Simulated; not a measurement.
## Geometry relaxation, with input and output: Si₂AsNH₁₀

System: Si₂AsNH₁₀.
Method: RKS PBE0-D4/def2-SVP.

The input holds or restrains some coordinates. Forces given for the steps count only the free coordinates. Figures and captions count atoms from 1; the log counts them from 0 in places.

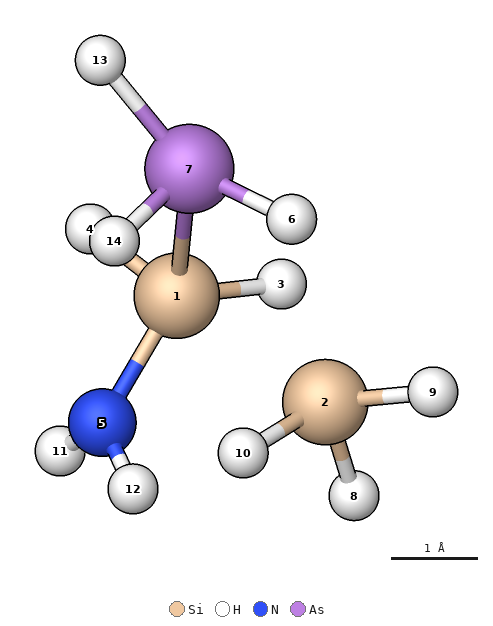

The input geometry (ball-and-stick view, seen at a tilt; atoms are numbered from 1 in the order of the input). Bond lengths as drawn: As–H 1.49 to 1.70 Å, As–Si 2.38 Å, H–N 1.01 Å, H–Si 1.48 to 1.49 Å and N–Si 1.73 Å.

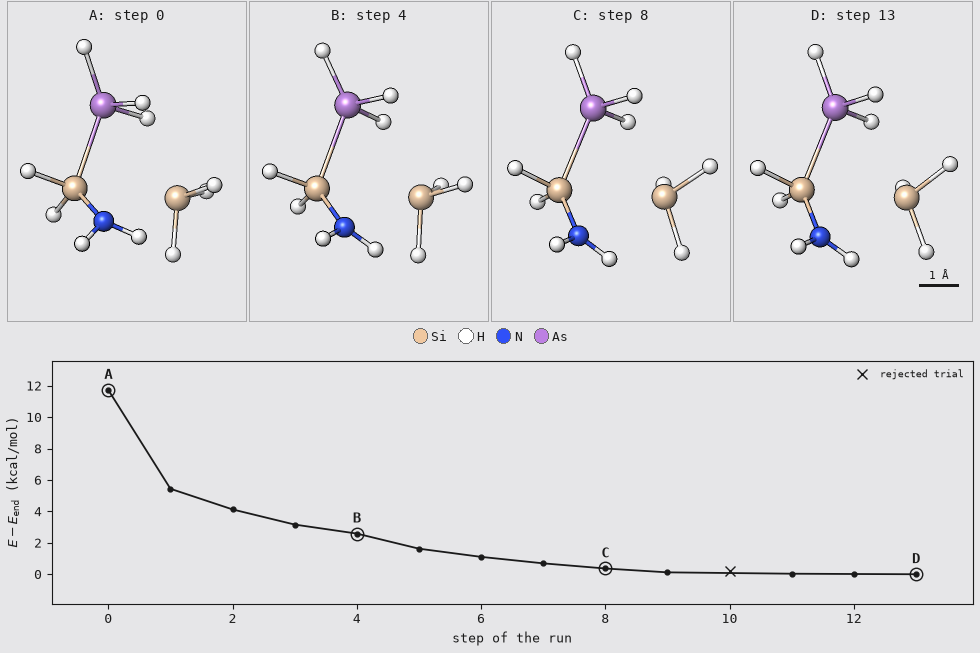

Frames of the restrained relaxation (ball-and-stick view, seen at a tilt) above the curves, on which the letters mark them (the first geometry is step 0 here and step 1 in the log).

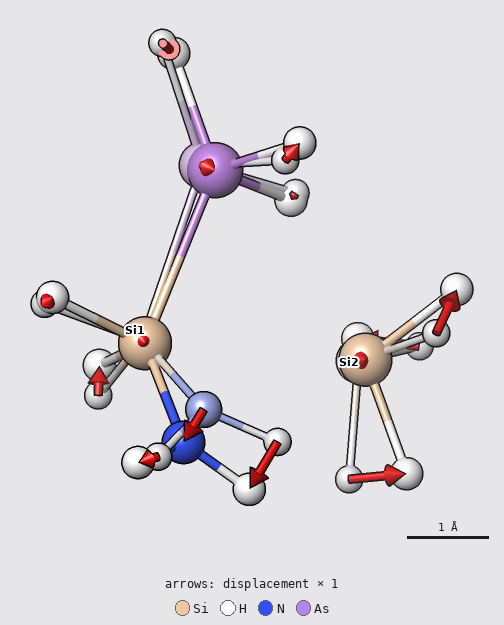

Start (faint) and end (solid) with the displacements as red arrows, at true length (ball-and-stick view, seen at a tilt). The two geometries are laid on each other by the best rigid fit. The largest move after the best rigid fit is that of H8, 0.78 Å. Largest moves by element: H 0.78 Å, N 0.49 Å, As 0.26 Å, Si 0.23 Å. Among the contacts that change: As7–H13 1.701 → 1.555 Å, Si2–H10 1.482 → 1.508 Å, Si1–H3 1.476 → 1.499 Å, As7–H14 1.488 → 1.507 Å. Among the angles that change: H6–As7–H13 129.1° → 108.1°, Si1–As7–H14 93.1° → 107.2°, H3–Si1–As7 108.6° → 95.1°. The energy falls by 11.7 kcal/mol in 13 geometry steps. The largest force component goes from 0.95 to 0.024 eV/Å. The line search rejected the trial step at point 10 (counted from 0) and went back. (Atoms are counted from 1 in the order of the input.)

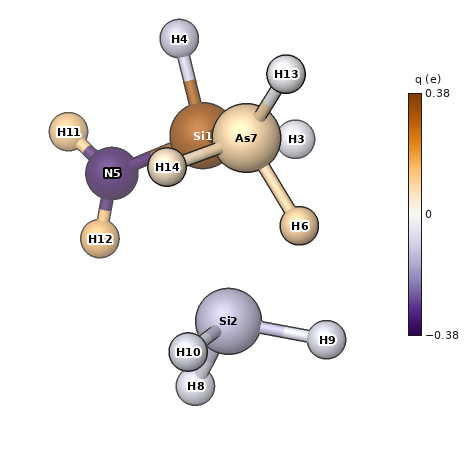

Mulliken charges, as the colour of each atom (ball-and-stick view, seen at a tilt; atoms are numbered from 1 in the order of the input). By element: Si −0.13 to +0.33, H −0.10 to +0.15, N −0.36 and As +0.08 e.

The input that produced these results follows, with the program's output.

## Input file
```yaml
crystal:
  periodic: [false, false, false]
  atoms:
    - {symbol: Si, position_ang: [-1.103500, 0.564200, 0.484100]}
    - {symbol: Si, position_ang: [0.942900, -1.592800, 0.093600]}
    - {symbol: H, position_ang: [-2.030600, -0.511100, 0.887800]}
    - {symbol: H, position_ang: [-1.986900, 1.761500, 0.378500]}
    - {symbol: N, position_ang: [0.065900, 1.223600, 1.569900]}
    - {symbol: H, position_ang: [0.084100, -1.015100, -1.898600]}
    - {symbol: As, position_ang: [-0.655700, 0.344600, -1.846300]}
    - {symbol: H, position_ang: [0.862200, -1.929800, 1.527800]}
    - {symbol: H, position_ang: [1.209100, -2.921600, -0.491600]}
    - {symbol: H, position_ang: [2.219300, -0.854000, -0.052200]}
    - {symbol: H, position_ang: [-0.249400, 1.780600, 2.348300]}
    - {symbol: H, position_ang: [0.886800, 0.699900, 1.827300]}
    - {symbol: H, position_ang: [-0.927900, 1.466400, -3.095700]}
    - {symbol: H, position_ang: [0.683500, 0.983600, -1.732700]}
basis:
  gaussian: {orbitals: def2-SVP}
hamiltonian: {xc: pbe0, dispersion: d4}
relax: {f_tol: 0.04, max_steps: 150, escape_saddle: false, constraints: [{distance: [0, 6]}, {distance: [1, 5]}, {distance: [0, 1]}, {distance: [5, 6]}]}
```

Launched with:
```bash
dft run in.yaml --threads 8 --pin off --events-out ev --progress --plain --max-ram 19148MiB
```

## The program's output
```
Functional definition: PBE0
  name "PBE0"
  cite "Adamo & Barone, J. Chem. Phys. 110, 6158 (1999) doi:10.1063/1.478522"
  cite "Perdew, Burke & Ernzerhof, Phys. Rev. Lett. 77, 3865 (1996) doi:10.1103/PhysRevLett.77.3865"
  parent pbe
  parameter a = 0.25
  parameter kappa = 0.804
  parameter beta = 0.06672455060314922
  exchange = (1 - a)*pbe_x(kappa = kappa, mu = beta*pi^2/3) + a*exact_x
  correlation = pbe_c(beta = beta)
1391 factors; integrals over basis functions are off by at most 4.0e-4 eV
mean field evaluation 1: about -78211.6505 eV, gradient 5.0e1 eV
mean field evaluation 2: about -78193.8809 eV, gradient 9.2e1 eV
mean field evaluation 4: about -78216.9959 eV, gradient 3.6e0 eV
mean field evaluation 8: about -78217.0564 eV, gradient 1.4e-1 eV
mean field evaluation 16: about -78217.0565 eV, gradient 4.0e-5 eV
mean field -78217.05649222 eV, -2874.4238086639 hartree, gradient 4.0e-5 eV, S^2 0.000000; 0 other end points of the search recorded, 0 dependent functions left out
the calculation of the forces begins
reference -78217.05652428 eV, -2874.4238098422 hartree; 39, 39 occupied and 93, 93 virtual orbitals, 1391 factors
relax step   1: F+E_penalty+E_count = -78217.39440049 eV  Δ(F+E_penalty+E_count) = +0.000e0 eV  max|allowed force component| = 9.484e-1 eV/Å  Δτ_max = 0.0000 Å  (27 SCF iters, accepted)
  distance Si 0 - As 6 held at 2.383173 Å   reaction = -1.2107e0 eV/Å
  distance Si 1 - H 5 held at 2.245025 Å   reaction = -4.3463e-2 eV/Å
  distance Si 0 - Si 1 held at 2.998815 Å   reaction = +3.7387e-1 eV/Å
  distance H 5 - As 6 held at 1.548814 Å   reaction = -8.4809e-1 eV/Å
these checks for a lower state are left out or cut short: starts, cluster_reference, orbital_swaps, neighbouring_geometries, increment
1391 factors; integrals over basis functions are off by at most 4.6e-4 eV
mean field -78217.32376498 eV, -2874.4336307566 hartree, gradient 1.7e-5 eV, S^2 0.000000; 0 other end points of the search recorded, 0 dependent functions left out
[... from here on the field's lines of each further geometry are left out, up to the last ...]
relax step   2: F+E_penalty+E_count = -78217.66713236 eV  Δ(F+E_penalty+E_count) = -2.727e-1 eV  max|allowed force component| = 4.691e-1 eV/Å  Δτ_max = 0.1943 Å  (28 SCF iters, accepted)
relax step   3: F+E_penalty+E_count = -78217.72415132 eV  Δ(F+E_penalty+E_count) = -5.702e-2 eV  max|allowed force component| = 3.084e-1 eV/Å  Δτ_max = 0.1356 Å  (25 SCF iters, accepted)
relax step   4: F+E_penalty+E_count = -78217.76594502 eV  Δ(F+E_penalty+E_count) = -4.179e-2 eV  max|allowed force component| = 2.782e-1 eV/Å  Δτ_max = 0.2000 Å  (27 SCF iters, accepted)
relax step   5: F+E_penalty+E_count = -78217.79083485 eV  Δ(F+E_penalty+E_count) = -2.489e-2 eV  max|allowed force component| = 3.109e-1 eV/Å  Δτ_max = 0.0907 Å  (25 SCF iters, accepted)
relax step   6: F+E_penalty+E_count = -78217.83252218 eV  Δ(F+E_penalty+E_count) = -4.169e-2 eV  max|allowed force component| = 1.857e-1 eV/Å  Δτ_max = 0.1998 Å  (28 SCF iters, accepted)
relax step   7: F+E_penalty+E_count = -78217.85513092 eV  Δ(F+E_penalty+E_count) = -2.261e-2 eV  max|allowed force component| = 4.538e-1 eV/Å  Δτ_max = 0.1949 Å  (28 SCF iters, accepted)
relax step   8: F+E_penalty+E_count = -78217.87299443 eV  Δ(F+E_penalty+E_count) = -1.786e-2 eV  max|allowed force component| = 3.687e-1 eV/Å  Δτ_max = 0.1217 Å  (25 SCF iters, accepted)
relax step   9: F+E_penalty+E_count = -78217.88721531 eV  Δ(F+E_penalty+E_count) = -1.422e-2 eV  max|allowed force component| = 2.524e-1 eV/Å  Δτ_max = 0.1164 Å  (29 SCF iters, accepted)
relax step  10: F+E_penalty+E_count = -78217.89785851 eV  Δ(F+E_penalty+E_count) = -1.064e-2 eV  max|allowed force component| = 1.437e-1 eV/Å  Δτ_max = 0.0732 Å  (25 SCF iters, accepted)
relax step  11: F+E_penalty+E_count = -78217.89482791 eV  Δ(F+E_penalty+E_count) = +3.031e-3 eV  max|allowed force component| = 2.712e-1 eV/Å  Δτ_max = 0.0358 Å  (24 SCF iters, rejected (line search))
relax step  12: F+E_penalty+E_count = -78217.90161912 eV  Δ(F+E_penalty+E_count) = -3.761e-3 eV  max|allowed force component| = 5.900e-2 eV/Å  Δτ_max = 0.0174 Å  (25 SCF iters, accepted)
relax step  13: F+E_penalty+E_count = -78217.90242731 eV  Δ(F+E_penalty+E_count) = -8.082e-4 eV  max|allowed force component| = 4.548e-2 eV/Å  Δτ_max = 0.0232 Å  (25 SCF iters, accepted)
the calculation of the forces begins
reference -78217.57311502 eV, -2874.4427942017 hartree; 39, 39 occupied and 93, 93 virtual orbitals, 1391 factors
relax step  14: F+E_penalty+E_count = -78217.90307213 eV  Δ(F+E_penalty+E_count) = -6.448e-4 eV  max|allowed force component| = 2.432e-2 eV/Å  Δτ_max = 0.0185 Å  (23 SCF iters, accepted)
  distance Si 0 - As 6 held at 2.383173 Å   reaction = -1.0067e0 eV/Å
  distance Si 1 - H 5 held at 2.245025 Å   reaction = -7.0223e-1 eV/Å
  distance Si 0 - Si 1 held at 2.998815 Å   reaction = +8.7144e-1 eV/Å
  distance H 5 - As 6 held at 1.548814 Å   reaction = +6.2580e-1 eV/Å
1391 factors; integrals over basis functions are off by at most 6.2e-4 eV
mean field evaluation 96: about -78212.1446 eV, gradient 5.1e1 eV
mean field -78217.57308265 eV, -2874.4427930120 hartree, gradient 9.1e-6 eV, S^2 0.000000; 1 other end points of the search recorded, 0 dependent functions left out
the calculation of the forces begins
reference -78217.57311502 eV, -2874.4427942017 hartree; 39, 39 occupied and 93, 93 virtual orbitals, 1391 factors
Total energy: -78217.90310451 eV, -2874.4549210917 hartree
Atom 0 at    -1.042509     0.638008     0.538869 Å, force     0.363501    -0.507214     0.874017 eV/Å
Atom 1 at     1.097989    -1.423474     0.137057 Å, force    -0.305390     0.477563     0.722240 eV/Å
Atom 2 at    -2.047402    -0.473828     0.497084 Å, force     0.000244    -0.003960    -0.002176 eV/Å
Atom 3 at    -1.840497     1.900454     0.322544 Å, force     0.002194    -0.002696    -0.003836 eV/Å
Atom 4 at    -0.210409     1.116567     1.963496 Å, force    -0.001217    -0.017169    -0.014518 eV/Å
Atom 5 at     0.049292    -1.018769    -1.806287 Å, force    -0.527331     0.721875    -0.593079 eV/Å
Atom 6 at    -0.425733     0.454535    -1.755786 Å, force     0.461933    -0.668396    -0.965342 eV/Å
Atom 7 at     1.627118    -1.873134     1.477899 Å, force     0.003187     0.003653     0.007521 eV/Å
Atom 8 at     0.491192    -2.652359    -0.498619 Å, force     0.001693    -0.006294     0.006896 eV/Å
Atom 9 at     2.326106    -1.126748    -0.685962 Å, force     0.001942    -0.000710    -0.007354 eV/Å
Atom 10 at    -0.458391     1.957022     2.474480 Å, force     0.001285    -0.011162    -0.009734 eV/Å
Atom 11 at     0.506672     0.551376     2.401915 Å, force    -0.003870     0.007821     0.006477 eV/Å
Atom 12 at    -0.989978     0.829042    -3.155020 Å, force    -0.004108    -0.000595    -0.014098 eV/Å
Atom 13 at     0.916350     1.121309    -1.911472 Å, force     0.005937     0.007286    -0.007014 eV/Å
Dipole moment:    -0.139432     0.491822    -0.261287 e Å
```

## Trajectory as extended XYZ (Å, eV, eV/Å), 8 of the 14 frames kept, from step=1 to step=14
```
14
Properties=species:S:1:pos:R:3:forces:R:3 step=1 energy=-78217.39440
Si   -1.1035    0.5642    0.4841    0.0780   0.0563   0.8046
Si    0.9429   -1.5928    0.0936   -0.1548   0.4771  -0.1001
H    -2.0306   -0.5111    0.8878   -0.1859  -0.3860  -0.0080
H    -1.9869    1.7615    0.3785   -0.2253   0.1676  -0.2685
N     0.0659    1.2236    1.5699    0.2031  -0.3599  -0.3433
H     0.0841   -1.0151   -1.8986   -0.2006  -0.4792   0.0456
As   -0.6557    0.3446   -1.8463   -0.0527   1.2937  -1.5136
H     0.8622   -1.9298    1.5278   -0.1979   0.0211   0.6250
H     1.2091   -2.9216   -0.4916   -0.0739  -0.4254  -0.4321
H     2.2193   -0.8540   -0.0522    0.4193   0.2446  -0.0398
H    -0.2494    1.7806    2.3483   -0.2053   0.3493   0.1219
H     0.8868    0.6999    1.8273    0.2777  -0.2441   0.0999
H    -0.9279    1.4664   -3.0957   -0.1972  -0.9484   0.7396
H     0.6835    0.9836   -1.7327    0.5154   0.2335   0.2687
14
Properties=species:S:1:pos:R:3:forces:R:3 step=3 energy=-78217.72415
Si   -1.1003    0.5553    0.4859    0.1705  -0.0568   0.6107
Si    0.9918   -1.5532    0.0733   -0.1488   0.2699   0.3107
H    -2.0329   -0.5627    0.8250   -0.0010  -0.0348  -0.1031
H    -1.9844    1.7684    0.3324    0.0105   0.0059   0.0528
N     0.0807    1.1718    1.5922   -0.1053   0.0213   0.2823
H    -0.0341   -1.0313   -1.8543   -0.0648   0.0082  -0.1782
As   -0.5649    0.4235   -1.8326    0.0667   0.1615  -0.4836
H     0.8331   -1.8765    1.5402    0.0671  -0.0557  -0.0037
H     1.1472   -2.8888   -0.6057   -0.0278   0.0032  -0.0099
H     2.3220   -0.8595   -0.0507    0.0835  -0.0578   0.0040
H    -0.1981    1.9197    2.2353    0.1377  -0.2868  -0.3084
H     0.8003    0.5698    1.9940   -0.2132   0.1619  -0.1217
H    -1.0602    1.3071   -3.0572    0.0811  -0.1031   0.1128
H     0.7996    1.0563   -1.6775   -0.0563  -0.0368  -0.1646
14
Properties=species:S:1:pos:R:3:forces:R:3 step=5 energy=-78217.79084
Si   -1.0852    0.5914    0.4978    0.3416  -0.1840   0.6156
Si    1.0234   -1.5030    0.0972    0.0427   0.1876   0.4442
H    -2.0151   -0.5769    0.6457    0.0362   0.0809  -0.0318
H    -1.9724    1.8093    0.4023    0.0247  -0.0330  -0.0313
N     0.0144    1.1439    1.7087   -0.3109  -0.0673  -0.1573
H    -0.0701   -1.0169   -1.8024   -0.2455   0.1776  -0.3320
As   -0.5401    0.4588   -1.8184    0.3972  -0.0302  -0.5010
H     0.9745   -1.8795    1.5649    0.0168  -0.0077  -0.0643
H     1.0234   -2.8384   -0.6176   -0.0430   0.0857   0.0182
H     2.4206   -0.9527   -0.0998   -0.0866  -0.0471  -0.0359
H    -0.2287    1.9569    2.2653    0.0443  -0.0323   0.0230
H     0.7117    0.5448    2.1333    0.0362   0.0076   0.0047
H    -1.1133    1.2129   -3.0690   -0.0355  -0.0444  -0.0249
H     0.8567    1.0493   -1.9078   -0.2183  -0.0934   0.0726
14
Properties=species:S:1:pos:R:3:forces:R:3 step=7 energy=-78217.85513
Si   -1.0577    0.6187    0.5252    0.3466  -0.4427   0.7392
Si    1.0830   -1.4424    0.1220    0.0922   0.1758   0.5861
H    -2.0518   -0.5060    0.5207    0.0430   0.0269   0.0216
H    -1.8807    1.8714    0.3438    0.0105  -0.0141   0.0397
N    -0.1487    1.0940    1.9041   -0.0849  -0.0175  -0.1117
H    -0.0040   -1.0053   -1.7931   -0.4851   0.5699  -0.6090
As   -0.4899    0.4653   -1.7843    0.3036  -0.5549  -0.8377
H     1.3491   -1.8427    1.5732   -0.0153   0.0255  -0.2873
H     0.6877   -2.7432   -0.5898    0.0885   0.3147   0.1895
H     2.4717   -1.0916   -0.4395   -0.4538  -0.0908   0.1255
H    -0.3510    1.9588    2.3918    0.0276  -0.0007   0.0522
H     0.6085    0.5462    2.2949   -0.0370   0.0266   0.0161
H    -1.0802    0.9780   -3.1454    0.0613  -0.0894   0.0893
H     0.8640    1.0986   -1.9234    0.1028   0.0708  -0.0135
14
Properties=species:S:1:pos:R:3:forces:R:3 step=8 energy=-78217.87299
Si   -1.0510    0.6323    0.5319    0.1374  -0.6277   0.5518
Si    1.0776   -1.4425    0.1356    0.0856   0.2010   0.6050
H    -2.0355   -0.4997    0.5275    0.0016   0.0316  -0.0099
H    -1.8831    1.8780    0.3426    0.0195  -0.0027   0.0060
N    -0.1700    1.1155    1.9112    0.1174   0.1046   0.1861
H     0.0131   -1.0117   -1.7935   -0.5149   0.6247  -0.6111
As   -0.4642    0.4616   -1.7716    0.3755  -0.5540  -0.8664
H     1.4509   -1.9036    1.5460   -0.0429   0.1071  -0.2823
H     0.6265   -2.7221   -0.5741    0.0710   0.2748   0.1293
H     2.4141   -1.0802   -0.5289   -0.3687  -0.1148   0.1676
H    -0.3966    1.9703    2.4076    0.0340  -0.0205   0.0265
H     0.5734    0.5650    2.3243   -0.0253   0.0260   0.0096
H    -1.0472    0.9387   -3.1463    0.0715  -0.0926   0.1057
H     0.8918    1.0984   -1.9120    0.0382   0.0425  -0.0178
14
Properties=species:S:1:pos:R:3:forces:R:3 step=10 energy=-78217.89786
Si   -1.0519    0.6446    0.5383    0.3777  -0.5819   0.8796
Si    1.0791   -1.4278    0.1422   -0.0910   0.4401   0.7803
H    -2.0398   -0.4841    0.5064   -0.0144   0.0352  -0.0004
H    -1.8707    1.8982    0.3404    0.0380  -0.0238  -0.0175
N    -0.1856    1.1309    1.9410   -0.0181   0.0001   0.0234
H     0.0395   -1.0242   -1.8062   -0.4953   0.7534  -0.5728
As   -0.4192    0.4541   -1.7515    0.4401  -0.6450  -0.9838
H     1.6029   -1.9010    1.4893   -0.0671   0.0374  -0.1360
H     0.5079   -2.6529   -0.5387   -0.0091   0.0194   0.0425
H     2.3264   -1.1050   -0.6546   -0.0780  -0.0249   0.0403
H    -0.4457    1.9619    2.4630    0.0122  -0.0282  -0.0180
H     0.5211    0.5571    2.3897   -0.0635   0.0436  -0.0649
H    -0.9844    0.8142   -3.1572    0.0109   0.0299   0.0354
H     0.9203    1.1340   -1.9020   -0.0423  -0.0554  -0.0081
14
Properties=species:S:1:pos:R:3:forces:R:3 step=12 energy=-78217.90162
Si   -1.0510    0.6359    0.5394    0.3909  -0.4938   0.8571
Si    1.0898   -1.4263    0.1431   -0.2432   0.4488   0.7497
H    -2.0485   -0.4831    0.5071   -0.0039   0.0044  -0.0048
H    -1.8607    1.8923    0.3287    0.0063  -0.0079   0.0017
N    -0.1928    1.1279    1.9439   -0.0257  -0.0240  -0.0135
H     0.0440   -1.0184   -1.8011   -0.5076   0.7327  -0.5981
As   -0.4226    0.4577   -1.7525    0.4406  -0.6862  -0.9581
H     1.6052   -1.9014    1.4860   -0.0151   0.0338  -0.0590
H     0.5038   -2.6507   -0.5219   -0.0029   0.0010   0.0070
H     2.3282   -1.1077   -0.6608   -0.0217  -0.0181   0.0162
H    -0.4444    1.9616    2.4636   -0.0134   0.0087  -0.0030
H     0.5181    0.5565    2.3845    0.0025   0.0025  -0.0041
H    -0.9880    0.8270   -3.1536    0.0022   0.0120   0.0071
H     0.9185    1.1287   -1.9061   -0.0089  -0.0140   0.0018
14
Properties=species:S:1:pos:R:3:forces:R:3 step=14 energy=-78217.90307
Si   -1.0425    0.6380    0.5389    0.3635  -0.5072   0.8740
Si    1.0980   -1.4235    0.1371   -0.3054   0.4776   0.7222
H    -2.0474   -0.4738    0.4971    0.0002  -0.0040  -0.0022
H    -1.8405    1.9005    0.3225    0.0022  -0.0027  -0.0038
N    -0.2104    1.1166    1.9635   -0.0012  -0.0172  -0.0145
H     0.0493   -1.0188   -1.8063   -0.5273   0.7219  -0.5931
As   -0.4257    0.4545   -1.7558    0.4619  -0.6684  -0.9653
H     1.6271   -1.8731    1.4779    0.0032   0.0037   0.0075
H     0.4912   -2.6524   -0.4986    0.0017  -0.0063   0.0069
H     2.3261   -1.1267   -0.6860    0.0019  -0.0007  -0.0074
H    -0.4584    1.9570    2.4745    0.0013  -0.0112  -0.0097
H     0.5067    0.5514    2.4019   -0.0039   0.0078   0.0065
H    -0.9900    0.8290   -3.1550   -0.0041  -0.0006  -0.0141
H     0.9163    1.1213   -1.9115    0.0059   0.0073  -0.0070
```

## Results in brief

- outcome: converged under the restraints of the input
- total energy: −78217.9031 eV
- mean-field energy: −78217.5731 eV
- dispersion energy: −0.3300 eV
- SCF solution under orbital rotations: stable
- largest force (length of the vector) at the end, held atoms and coordinates included: 1.262 eV/Å
- dipole moment: 2.76 D
- hardware: 8 threads of Intel Xeon @ 2.50GHz, 180 GiB of memory available, shared host
- wall time: 52 s (CPU time 4.8 min)
- peak memory: 0.38 GiB
